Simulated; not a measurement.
# RbLiCO₃: filled and empty states in two spectra

RbLiCO₃, monoclinic, space group P2₁/c (No. 14); a = 6.849 Å, b = 7.162 Å, c = 7.748 Å and β = 118.3°. A PBEsol calculation by the program (a plane-wave cutoff of 420 eV and 4 × 4 × 4 k-points); the density of states was taken on 6 × 6 × 6 k-points. Each shell's density of states is weighted with its atomic cross section and its angular factor (linearly polarised light, analyser at 30°) and broadened (Gaussian of 0.45 eV, Lorentzian of 0.05 eV growing by 0.03 eV per eV of depth). The inverse spectrum is the broadened density of empty states without matrix elements.

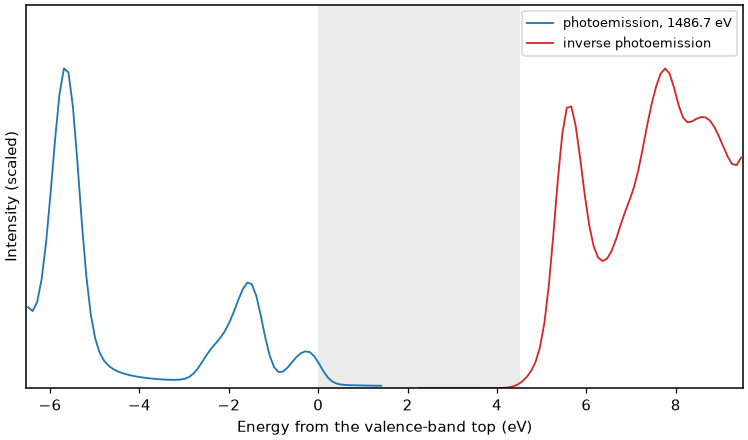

The levels leave a gap of 4.5 eV (shaded). Read at a tenth of each curve's maximum in the plot, the two spectra stand 5.0 eV apart: the photoemission edge lies 0.1 eV below the highest filled state and the inverse spectrum sets in 0.4 eV above the lowest empty state, since few states lie there. By the density of states the highest filled states are almost purely O 2p (98 %). Weighted with their cross sections, the filled states in the plot are a mix of O 2s (54 %) and O 2p (43 %).

PBEsol as a rule gives too small a gap.

Measured cost: 91 s on 4 threads of Arm Neoverse V2, shared host (SCF, bands and DOS, PBEsol, RbLiCO3, 24 atoms, k-mesh 4×4×4, cutoff 420 eV, dense mesh 6×6×6).
